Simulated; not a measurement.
# SrCl₂: phonon dispersion

SrCl₂ in the cubic space group Fm3̄m, a = 6.995 Å. The phonons were computed with r²SCAN from displaced atoms in supercells that cover a 4 × 4 × 4 mesh of wavevectors (a plane-wave cutoff of 500 eV and 4 × 4 × 4 k-points for the unit cell), at the computed lattice constants. The density of states beside it is slightly smoothed.

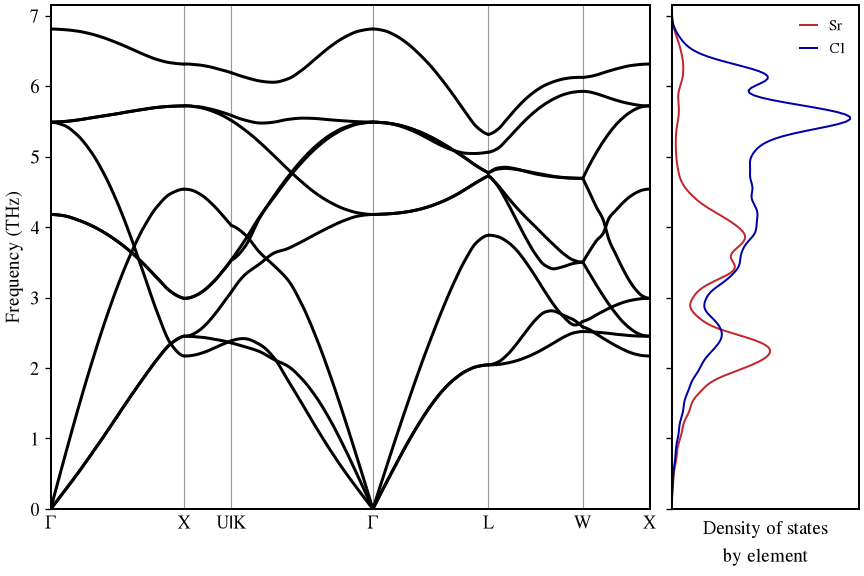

The top of the dispersion is 6.81 THz, reached at Γ. The slopes of the acoustic branches next to Γ give speeds of sound towards X of 1.7 km/s for the two transverse waves and 4.9 km/s for the longitudinal one. Along Γ–L, for example, the two lowest branches coincide: they are the transverse acoustic pair, which reaches 2.04 THz at L. At 300 K the thermal energy kT corresponds to 6.25 THz; the harmonic heat capacity then reaches 96 % of the classical 3R per mole of atoms. The zero-point energy comes to 25.1 meV per atom. Close to Γ the long-range electric field of the longitudinal optical vibrations matters: towards X the highest mode starts at 6.81 THz, while without that field no zone-centre mode would lie above 5.49 THz.

Measured cost: 28 min on 4 threads of Arm Neoverse V1, shared host (finite-displacement phonons and thermal conductivity, r2SCAN, SrCl2, 3 atoms in the unit cell, k-mesh 4×4×4, cutoff 500 eV, q-mesh 4×4×4, third-order supercell 2×2×2, dense mesh 15×15×15).
